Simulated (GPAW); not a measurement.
# Second-order optical response of AlN

Wanted: χ(2) of AlN below and across the gap. The cell comes from an older database entry, whose edges can differ from later determinations, mostly by under a per cent.

Calculated with GPAW 26.7.0; DFT, PBE, plane-wave PAW (GPAW data sets), scalar-relativistic, independent-particle second-harmonic generation.

The database entry behind the starting cell differs from later determinations by our own check (inner coordinate u about 0.002 short), so it need not match the best structure at ambient conditions.

**1. Starting point**

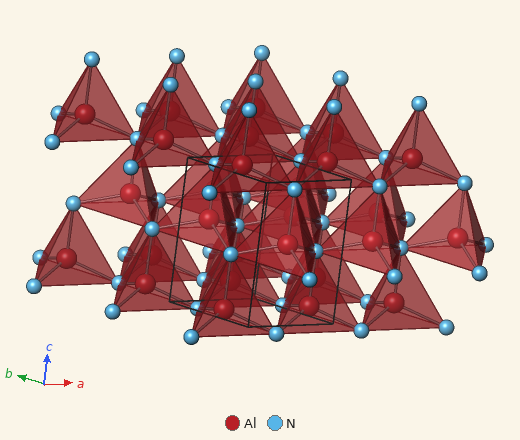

The cell as given, from a free direction (aluminium red, nitrogen blue). 3×3×1 cells are drawn. Some periodic images of atoms are drawn too.

**2. Ground state**

First the ground state: is it a metal or has it a gap?

This step: DFT, PBE, plane-wave PAW (GPAW data sets), scalar-relativistic, ground state (GPAW 26.7.0).

Input file gs.py:

```python
from ase import Atoms
from ase.dft.bandgap import bandgap
from gpaw import GPAW, PW, FermiDirac

atoms = Atoms(['Al', 'Al', 'N', 'N'],
              cell=[[3.113000000011, 0.000000000000, 0.000000000000],
                    [-1.556500000006, 2.695937081990, 0.000000000000],
                    [0.000000000000, 0.000000000000, 4.981000000000]],
              scaled_positions=[[0.666666666667, 0.333333333333, 0.500000000000],
                                [0.333333333333, 0.666666666667, 0.000000000000],
                                [0.666666666667, 0.333333333333, 0.880000000000],
                                [0.333333333333, 0.666666666667, 0.380000000000]],
              pbc=[True, True, True])
atoms.calc = GPAW(mode=PW(500), xc='PBE', kpts={'size': (8, 8, 5), 'gamma': True},
                  occupations=FermiDirac(0.05), maxiter=150, txt='gs.txt')
print('energy (eV)', atoms.get_potential_energy())
print('Fermi level (eV)', atoms.calc.get_fermi_level())
print('valence electrons', atoms.calc.get_number_of_electrons())
print('gap (eV)', bandgap(atoms.calc, output=None)[0])
print('direct gap (eV)', bandgap(atoms.calc, direct=True, output=None)[0])
atoms.calc.write('gs.gpw')
```

Run with:

```console
OMP_NUM_THREADS=1 python gs.py
```

Numbers of over 12 decimals in the logs are rounded to 6 here.

The log of the run:

```text
__  _  _
 | _ |_)|_||  |
 |__||  | ||/\| - 26.7.0

Versions:
  Python: 3.12.14
  ASE:    3.29.0
  Numpy:  2.5.5
  Scipy:  1.18.1
  Libxc:  7.0.0

Input parameters:
  mode=PW(ecut=500.0),
  kpts=MonkhorstPack(size=(8, 8, 5), gamma=True),
  maxiter=150,
  occupations=Occupations(name='fermi-dirac', width=0.05, fixmagmom=False),
  xc=XC(name='PBE')

Diagonalizing LCAO Hamiltonian
Converting LCAO to pw mode

           N

[...]
|          1 |        -6.970 |     2.000 |
|          2 |         0.162 |     2.000 |
[...]
|         12 |        17.302 |     0.000 |
|         13 |        19.295 |     0.000 |

Gap: 4.135 eV
Transition (v -> c):
  (s=0, k=0, n=7, [0.00, 0.00, 0.00]) -> (s=0, k=0, n=8, [0.00, 0.00, 0.00])
No difference between direct/indirect transitions

--- standard output ---
energy (eV) -28.521904
Fermi level (eV) 7.090323
valence electrons 16.0
gap (eV) 4.135038
direct gap (eV) 4.135038
[key lines of the parts left out:]
Converged in 8 steps
Free energy:     -28.521904
dipole moment: (0.000002, -0.000002, -6.805620)  # |e|*Ang
```

Elapsed: 9.9 s, on 1 thread of Arm Neoverse V2, shared host; peak memory 0.15 GiB.

Numbers from this step:

- energy: -28.52 eV
- Fermi energy: 7.090 eV
- gap on the k-mesh: 4.135 eV
- direct gap on the mesh: 4.135 eV
- electrons: 16

There is a gap, 4.14 eV on this mesh (points off the mesh can give less).

**3. Momentum matrix elements**

Second-order sums need momentum matrix elements between all pairs of bands on a mesh that isn't folded by the point group.

This step: DFT, PBE, plane-wave PAW (GPAW data sets), scalar-relativistic, bands at fixed density, momentum matrix elements (GPAW 26.7.0).

Input file nlo.py:

```python
from ase.dft.bandgap import bandgap
from gpaw import GPAW, FermiDirac
from gpaw.nlopt.matrixel import make_nlodata

calc = GPAW('gs.gpw').fixed_density(kpts={'size': (10, 10, 6), 'gamma': False}, nbands=34, convergence={'bands': 28},
                                    occupations=FermiDirac(0.001), symmetry={'point_group': False, 'time_reversal': True}, txt='nlo.txt')
print('gap (eV)', bandgap(calc, output=None)[0])
print('direct gap (eV)', bandgap(calc, direct=True, output=None)[0])
print('top band over the Fermi level (eV)', min(calc.get_eigenvalues(kpt=k)[27] for k in range(len(calc.get_ibz_k_points()))) - calc.get_fermi_level())
calc.write('nlo.gpw', mode='all')
make_nlodata('nlo.gpw', ni=0, nf=28).write('mml.npz')
```

Run with:

```console
OMP_NUM_THREADS=1 python nlo.py
```

The log of the run:

```text
Diagonalizing LCAO Hamiltonian
Converting LCAO to pw mode
convergence criteria:
- Maximum integral of absolute [eigenst]ate change: 4e-08 eV^2 / valence electron
maximum number of iterations: 150

SCF iterations
|iter     |      energy | eigst |  dens |
|iter:   1||             | +2.88 |       |
|iter:   2||             | +1.35 |       |
|iter:   3||             | -0.25 |       |
[...]
|iter:   8||             | -6.52 |       |
|iter:   9||             | -7.38 |       |
|iter:  10||             | -8.05c|       |
SCF steps: 10
  __  _  _
 | _ |_)|_||  |
[...]
Versions:
  Python: 3.12.14
  ASE:    3.29.0
  Numpy:  2.5.5
  Scipy:  1.18.1
  Libxc:  7.0.0

Input parameters:
  mode=PW(ecut=500.0),
  convergence={'bands': 28},
  gpts=array([18, 18, 27]),
  kpts=MonkhorstPack(size=(10, 10, 6), gamma=False),
  maxiter=150,
  nbands=34,
  occupations=Occupations(name='fermi-dirac', width=0.001, fixmagmom=False),
  parallel={},
  symmetry=Symmetry(point_group=False),
  xc=XC(name='PBE')

--- standard output ---
gap (eV) 4.541335
direct gap (eV) 4.541335
top band over the Fermi level (eV) 24.250990
At least 0.02 GB of memory is required on master.
Calculating momentum matrix elements for spin channel 0.
12.415981s |----------------------------------------| Time: 6.155s
```

Elapsed: 3.1 min, on 1 thread; peak memory 0.44 GiB.

Read-outs, printed or worked out from the files:

* direct gap on the mesh: 4.541 eV

**4. Second-harmonic generation**

The second-order response, which needs sums over three bands.

This step: DFT, PBE, plane-wave PAW (GPAW data sets), scalar-relativistic, independent-particle second-harmonic generation (GPAW 26.7.0).

Input file shg.py:

```python
import numpy as np
from gpaw.mpi import world
from gpaw.nlopt.basic import NLOData
from gpaw.nlopt.shg import get_shg

nlodata = NLOData.load('mml.npz', comm=world)
w = np.linspace(0.05, 6, 121)
for pol in ['xxz', 'zxx', 'zzz']:
    x = get_shg(nlodata, freqs=w, eta=0.05, pol=pol, eshift=0, gauge='lg', out_name=f'shg_{pol}.npy')
    np.savetxt(f'shg_{pol}.txt', np.c_[w, x[1].real * 1e12, x[1].imag * 1e12], fmt='%.5g', header='eV, Re and Im chi(2) in pm/V')
```

Run with:

```console
OMP_NUM_THREADS=1 python shg.py
```

The log of the run:

```text

--- standard output ---
Calculating SHG spectrum (in 1 cores).
Calculation in the lg gauge for element xxz.
At least 64.60 MB of memory is required.
50.624084s |----------------------------------------| Time: 25.099s

Calculating SHG spectrum (in 1 cores).
Calculation in the lg gauge for element zxx.
At least 64.60 MB of memory is required.
50.252080s |----------------------------------------| Time: 25.087s

Calculating SHG spectrum (in 1 cores).
Calculation in the lg gauge for element zzz.
At least 64.60 MB of memory is required.
50.591183s |----------------------------------------| Time: 25.158s
```

The job ended after 76 s (1 thread; peak memory 0.1 GiB).

Read-outs, printed or worked out from the files:

| Property | Result |
| --- | --- |
| largest chi(2) component at low energy | 8.853 pm/V |
| largest chi(2) at a resonance | 216.2 pm/V |

Sum at mesh points, not converged in k. The |χ(2)(−2ω;ω,ω)| by pump photon energy:

```
pump photon energy (eV)  xxz (pm/V)  zxx (pm/V)  zzz (pm/V)
                    0.5        1.07       0.343        9.13
                    1.0        1.19       0.390        10.1
                    1.5        1.46       0.431        12.1
                    2.0        2.05       0.304        16.6
                    2.5        8.43        3.82        21.3
                    3.0        19.8        12.7        56.7
                    3.5        34.4        20.4        53.4
                    4.0        36.8        30.7        70.6
                    4.5        45.5        63.9        37.5
                    5.0        35.0        69.9        35.6
                    5.5        48.5        59.5        69.3
                    6.0        70.2         102         152
```

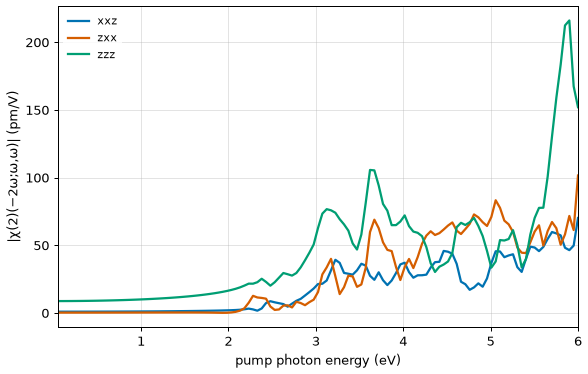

|χ(2)(−2ω;ω,ω)|, plotted against pump photon energy.

**5. Outcome**

| Item | Value |
| --- | --- |
| largest chi(2) component at low energy (second-harmonic generation, zzz) | 8.85 pm/V |

**Reading.** The largest component at low energy is 8.85 pm/V; the highest resonance of the components run reaches 216 pm/V on the program's fine grid, a height that hangs on mesh and broadening. Heights and fine structure depend on the k-mesh and the broadening typed. These are independent-particle sums without local fields or excitons, and a gap that is too small makes χ(2) too large. Far below the gap xxz and zxx should agree (Kleinman symmetry); they don't here, so these values are doubtful. Second-order sums converge slowly in k, and this mesh is coarse, so single components can be off by a large factor. Besides steps told in other documents, this task had 1 run with a known fault of program or setting; those not told in a step above aren't shown.

[Machine, clock and banner lines and Python warnings are left out of the logs.]

[Logs are printed without paths, hosts, clocks, repeated set-up lines and the standing remarks that a program may print on its own settings, such as how far it seeks lower states.]

[Hosts, paths, dates, database ids (printed as entryN), source tags and the programs' standing remarks are cut or masked in the printed files.]
